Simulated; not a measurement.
**Single-point calculation, with input and output: PtTe2**

System: PtTe2 (P-3m1, 6 atoms in the cell).
Method: DFT PBEsol, scalar-relativistic, plane waves, PAW, PAW set soft_1, no spin polarisation.

The structure derives from an entry of the Crystallography Open Database.

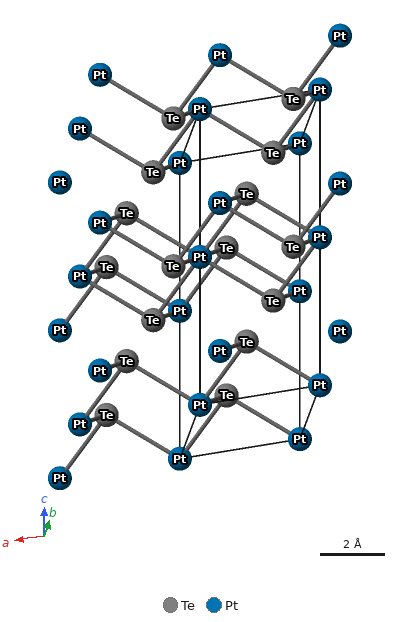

**Figure 1.** The input geometry (ball-and-stick view of the reduced cell, repeated 2 × 2 × 1, seen at an oblique angle). Near neighbours in the crystal (not all of them lie inside the picture): Te has 3 Pt at 2.70 Å; Pt has 6 Te at 2.70 Å.

## Input file
```yaml
crystal:
  lattice:
    - [-4.0443793859, 0.0, 0.0]
    - [-2.0221896929, -3.5025352907, 0.0]
    - [0.0, 0.0, 10.275123258]
  atoms:
    - { symbol: Te, position: [0.3333333333, 0.3333333333, 0.1310137598] }
    - { symbol: Te, position: [0.3333333333, 0.3333333333, 0.6310137598] }
    - { symbol: Te, position: [0.6666666667, 0.6666666667, 0.3689862402] }
    - { symbol: Te, position: [0.6666666667, 0.6666666667, 0.8689862402] }
    - { symbol: Pt, position: [0.0, 1.0, 0.0] }
    - { symbol: Pt, position: [0.0, 1.0, 0.5] }
basis:
  ecutwfc: 420
kpoints:
  mp_grid: { grid: [11, 11, 4] }
hamiltonian:
  xc: pbesol
  pseudopotentials: { kind: paw, paw: { folder: soft_1 } }
scf:
  occupations: { method: gaussian, width: 0.15 }
output:
  forces: true
  stress: true
  eigenvalues: true
  write_density: true
  write_potential: true
  elf: true
  volumetric_format: npy
```

Launch command:
```bash
dft run input.yaml --threads 2 --pin off --max-ram 4096MiB --backend cpu --events-out ev --progress --plain --runs-dir out
```

## What the program printed
```
Warning: [file] the record states the generating functional pbe (its physics header spells it `PBE`), which answers neither for hamiltonian.xc's functional nor for the pbesol family's — results may be inconsistent (PPs are generated against a specific XC)
Warning: [file] the record states the generating functional pbe (its physics header spells it `PBE`), which answers neither for hamiltonian.xc's functional nor for the pbesol family's — results may be inconsistent (PPs are generated against a specific XC)
Engine: dft, aarch64-unknown-linux-gnu
Pseudopotentials: kind: paw
Pseudopotential: Te, paw, valence charge 16, recommended cutoff 420 eV (normal), [file]
Pseudopotential: Pt, paw, valence charge 18, recommended cutoff 420 eV (normal), [file]
Functional definition: PBEsol
  exchange = pbesol_x
  correlation = pbesol_c
Crystal: 6 atoms, lattice volume = 145.553 Å³
Basis set: ecut = 420 eV, 2843 PW (Γ), exchange–correlation on 60×60×144 points (8 copies of the dense FFT grid, shifted against one another)
Bands: 60, of which v1, the nominal top of the filled ones, is band 50 counted from 1 (49 counted from 0)
Symmetry: 24 space group operations
Space group: P-3m1 (ITA 164), of the structure as read, at distance tolerance 5.3e-5 Å
k-points: 58 of 484
Non-local potential: Te, projectors of the file, l = 0: 2, l = 1: 2, l = 2: 2, l = 3: 1
Non-local potential: Pt, projectors of the file, l = 0: 3, l = 1: 2, l = 2: 2, l = 3: 1
PAW form: soft (Blöchl's): semilocal exchange-correlation on the pseudo side does not see the compensation charge
PAW frozen core: Te, regenerated for the run's functional, and the local potential with it (the file was generated under x = pbe(κ = 0.804, μ = 0.2195149727645171), c = pbe(β = 0.06672455060314922))
PAW frozen core: Pt, regenerated for the run's functional, and the local potential with it (the file was generated under x = pbe(κ = 0.804, μ = 0.2195149727645171), c = pbe(β = 0.06672455060314922))
PAW one-centre angular grid: Te, 590 points (default); XC on 64 Gauss nodes
PAW one-centre angular grid: Pt, 590 points (default); XC on 64 Gauss nodes
Initial density: superposition of atomic densities (chi_scale 0.1, normalization cell, long waves kept (reshape's long-wave potential 0.00 eV rms))
Initial wavefunctions: pseudopotential atomic-orbital guess
Functional: x = pbesol(κ = 0.804, μ = 0.12345679012345678), c = pbesol(β = 0.046)
SCF iter   1: F=—  HF=-52381.730131 eV  |F-HF|=—  |Δ(HF+E_count)|=         —  Δρ=7.89e-2  dr2=1.21e1  ethr=3.10e-3  ⟨swp⟩=8.4  Hψ=14326  notcnv=0  defer=3
preconditioner: auto → Kerker (q_TF=auto, 2.563 Å⁻¹)  [metal: Δε(μ)=0.016 eV  Ē_g=8.766 eV  σ=0.150 eV  W_gap=0.06  n_scr=38 (ndim 8)  ℏωp=20.4 eV  f_vac=0.004  D(μ)=1.28/eV (n_scr^D=4)]
SCF iter   2: F=—  HF=-52380.067643 eV  |F-HF|=—  |Δ(HF+E_count)|=    1.66e0  Δρ=3.64e-2  dr2=2.65e0  ethr=3.10e-3  ⟨swp⟩=2.3  Hψ=5207  notcnv=0  defer=178
SCF iter   3: F=—  HF=-52379.648228 eV  |F-HF|=—  |Δ(HF+E_count)|=   4.19e-1  Δρ=5.34e-3  dr2=3.37e-2  ethr=2.65e-3  ⟨swp⟩=2.0  Hψ=4529  notcnv=0  defer=180
SCF iter   4: F=—  HF=-52379.647469 eV  |F-HF|=—  |Δ(HF+E_count)|=   7.59e-4  Δρ=6.13e-4  dr2=7.35e-4  ethr=3.37e-5  ⟨swp⟩=2.3  Hψ=6115  notcnv=0  defer=181
SCF iter   5: F=—  HF=-52379.647477 eV  |F-HF|=—  |Δ(HF+E_count)|=   8.12e-6  Δρ=2.08e-4  dr2=1.26e-4  ethr=7.35e-7  ⟨swp⟩=3.0  Hψ=6486  notcnv=0  defer=181
SCF iter   6: F=—  HF=-52379.647454 eV  |F-HF|=—  |Δ(HF+E_count)|=   2.24e-5  Δρ=7.51e-5  dr2=1.97e-5  ethr=1.26e-7  ⟨swp⟩=3.0  Hψ=6366  notcnv=0  defer=181
SCF iter   7: F=—  HF=-52379.647455 eV  |F-HF|=—  |Δ(HF+E_count)|=   5.17e-7  Δρ=2.93e-5  dr2=2.26e-6  ethr=1.97e-8  ⟨swp⟩=3.0  Hψ=6091  notcnv=0  defer=181
SCF iter   8: F=—  HF=-52379.647455 eV  |F-HF|=—  |Δ(HF+E_count)|=   8.55e-8  Δρ=1.01e-5  dr2=2.73e-7  ethr=2.26e-9  ⟨swp⟩=2.8  Hψ=5756  notcnv=0  defer=181
SCF iter   9: F=-52379.647455 eV  HF=-52379.647455 eV  |F-HF|=3.52e-9  |Δ(HF+E_count)|=   2.64e-8  Δρ=3.60e-6  dr2=2.82e-8  ethr=1.00e-10  ⟨swp⟩=16.8  Hψ=25253  notcnv=0
SCF 1 converged in 9 iterations: F = -52379.647455 eV  dr2 = 2.82e-8
  greatest PAW one-centre occupation: 1.000 electrons in one spin orbital (limit 2), on the Pt atom at site 5 (counted from 0), in its partial waves of l = 0
SCF converged after 9 iterations
Free energy (F): -52379.647455 eV
Harris-Foulkes:  -52379.647455 eV  (|F-HF|=3.52e-9)
Internal energy: -52379.617094 eV  (E = F + TS)
E sigma→0 (E₀):  -52379.632274 eV
Entropy (-TS):   -0.030360 eV (-5.060 meV/atom)
Fermi energy:    13.746380 eV
--- Per-component energies (eV) ---
  E_band       = -1395.559468
  E_kinetic    = 1888.209442
  E_local      = -10227.438499  (includes V_loc(G=0)·N_el)
  E_nonlocal   = 684.155557
  E_hartree    = 4717.216551
  E_xc         = -951.877070
  E_vxc        = -954.368076  (∫ρ·V_xc dr)
  E_paw        = -37063.566747  (= ΣΔE_a)
  E_vpaw       = -2220.567727  (= ΣTr[D̂ρ^β])
  E_aug_tail   = 0.002509  (compensation charges beyond the density's cutoff)
  E_ewald      = -11428.392145
  E_core_change = 2.073307  (= ΣΔE_core)
  E_smearing   = -0.030360  (= −TS)
  E_closure    = 0.000000  (closes the sum)
  Σ components = -52379.647455   (vs F -52379.647455, Δ=0.00e0)
--- Forces (eV/Å), atoms counted from 1 ---
  atom   1  Te     0.00000000    -0.00000000    -0.00404215
  atom   2  Te    -0.00000000    -0.00000000    -0.00404215
  atom   3  Te    -0.00000000     0.00000000     0.00404215
  atom   4  Te    -0.00000000     0.00000000     0.00404215
  atom   5  Pt     0.00000000     0.00000000     0.00000000
  atom   6  Pt     0.00000000     0.00000000    -0.00000000
  max |Σ_I F_I| component: 9.25e-18 eV/Å
--- Stress (GPa, compression-positive) ---
        0.032892      -0.000000       0.000000
       -0.000000       0.032892      -0.000000
        0.000000      -0.000000      -0.064332
  P = ⅓ Tr σ = 0.0005 GPa (0.005 kbar)
--- Band table (eV; the first three rows and the last of 58) ---
  k-point 0: bands = ["-85.4549", "-85.4549", "-39.6036", "-39.6036", "-39.6036", "-39.6036", "-39.5128", "-39.5127", "-23.7310", "-23.7310", "-23.7249", "-23.7249", "-23.7177", "-23.7172", "-23.7172", "-23.7169", "-23.7125", "-23.7119", "-23.7093", "-23.7093", "-23.7092", "-23.7092", "-23.7082", "-23.7082", "-23.7027", "-23.7027", "-23.7020", "-23.7020", "-0.3501", "0.6066", "1.2267", "3.1952", "6.9905", "8.0322", "8.0322", "8.1386", "8.1386", "9.3009", "9.9807", "9.9807", "10.0210", "10.0210", "11.1112", "11.4850", "12.3773", "12.5045", "12.5045", "13.2702", "13.2702", "14.6692", "14.6692", "15.3568", "16.0169", "16.0169", "16.3009", "17.9038", "17.9252", "18.7589", "18.7589", "19.6665"]
  k-point 1: bands = ["-85.4549", "-85.4549", "-39.6036", "-39.6036", "-39.6036", "-39.6036", "-39.5128", "-39.5128", "-23.7304", "-23.7304", "-23.7263", "-23.7263", "-23.7176", "-23.7170", "-23.7158", "-23.7158", "-23.7124", "-23.7120", "-23.7111", "-23.7111", "-23.7080", "-23.7080", "-23.7080", "-23.7080", "-23.7027", "-23.7027", "-23.7022", "-23.7022", "-0.2726", "0.3107", "1.6347", "2.9155", "7.3324", "8.0472", "8.0472", "8.1225", "8.1225", "8.9203", "9.9856", "9.9856", "10.0142", "10.0142", "11.1305", "11.3231", "12.5919", "12.5919", "12.9299", "13.1145", "13.1145", "14.8825", "14.8825", "14.8837", "15.8030", "15.8030", "16.4456", "17.4984", "18.2682", "18.9495", "18.9495", "19.3885"]
  k-point 2: bands = ["-85.4549", "-85.4549", "-39.6036", "-39.6036", "-39.6036", "-39.6036", "-39.5128", "-39.5128", "-23.7286", "-23.7286", "-23.7286", "-23.7286", "-23.7173", "-23.7173", "-23.7134", "-23.7134", "-23.7134", "-23.7134", "-23.7122", "-23.7122", "-23.7077", "-23.7077", "-23.7077", "-23.7077", "-23.7025", "-23.7025", "-23.7025", "-23.7025", "-0.0447", "-0.0447", "2.2981", "2.2981", "8.0843", "8.0843", "8.0843", "8.0843", "8.1096", "8.1096", "9.9989", "9.9989", "9.9989", "9.9989", "11.1921", "11.1921", "12.8249", "12.8249", "12.8249", "12.8249", "13.9211", "13.9211", "15.3400", "15.3400", "15.3400", "15.3400", "16.8736", "16.8736", "18.8640", "18.8640", "19.3158", "19.3158"]
  k-point 57: bands = ["-85.4548", "-85.4548", "-39.6061", "-39.6061", "-39.6055", "-39.6055", "-39.5125", "-39.5125", "-23.7304", "-23.7304", "-23.7225", "-23.7225", "-23.7210", "-23.7210", "-23.7121", "-23.7121", "-23.7113", "-23.7113", "-23.7100", "-23.7100", "-23.7062", "-23.7062", "-23.7049", "-23.7049", "-23.7046", "-23.7046", "-23.7024", "-23.7024", "1.8785", "1.8785", "2.0450", "2.0450", "7.2453", "7.2453", "7.9367", "7.9367", "8.0530", "8.0530", "9.4865", "9.4865", "9.6720", "9.6720", "10.1642", "10.1642", "10.7171", "10.7171", "11.1898", "11.1898", "11.6942", "11.6942", "14.6295", "14.6295", "15.1972", "15.1972", "17.9580", "17.9580", "20.1199", "20.1199", "21.0632", "21.0632"]
```

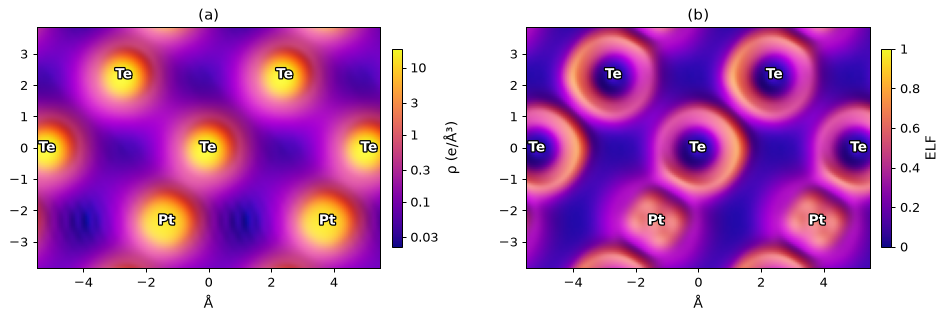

**Figure 2.** (a) valence charge density (pseudo); (b) ELF on the (11̄0) plane of the calculation cell. Atoms in the plane: Te and Pt. Te–Pt (2.70 Å): the density is about 0.48 e/Å³ at the midpoint; the ELF is about 0.50 at the midpoint. Away from the nuclei the density in this plane falls to 0.02 e/Å³ at its lowest. The strong features right at Pt lie inside the PAW spheres (semicore, d or f shells) and say nothing about bonding. Core electrons are frozen (PAW), so the fields are smoothed inside the atomic spheres.

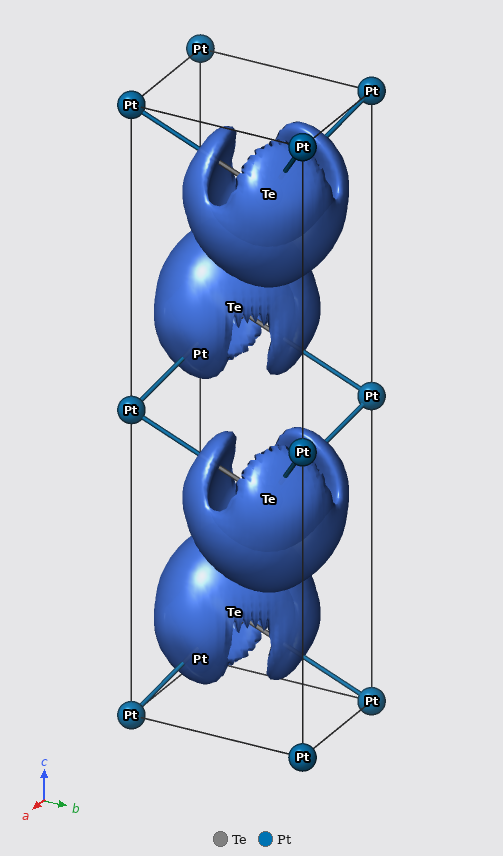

**Figure 3.** Isosurface of the ELF at 0.5 (blue), seen slightly off an axis. Only the valence region is drawn (cores and ρ < 0.01 e/Å³ removed). Sticks mark near contacts. The outline is the calculation cell. Values along the shortest contacts: Te–Pt (2.70 Å): the ELF is about 0.50 at the midpoint.

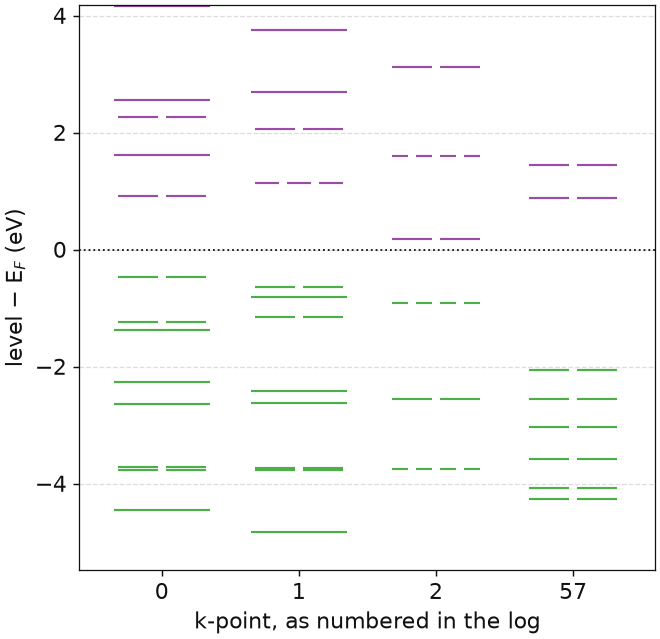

**Figure 4.** Kohn–Sham levels near the Fermi level (dotted) at the few k-points that the log prints; levels within 0.02 eV of each other stand side by side. The system is metallic on the full mesh.

## Key numbers

- outcome: converged
- space group (tolerance 0.01 Å): P-3m1 (164)
- electrons treated: 100
- free energy: −52379.6475 eV
- Fermi energy: 13.746 eV
- gap on the k-point mesh: none (metallic)
- pressure: 0.00 GPa
- largest force (length of the vector): 0.004 eV/Å
- hardware: 2 threads of Arm Neoverse N1, 98 GiB of memory available, shared host
- wall time: 37 s (CPU time 74 s)
- peak memory: 0.62 GiB

## Notes

Warnings of the run: the PAW datasets were made with another functional. Spin–orbit coupling is left out, which matters for Pt.
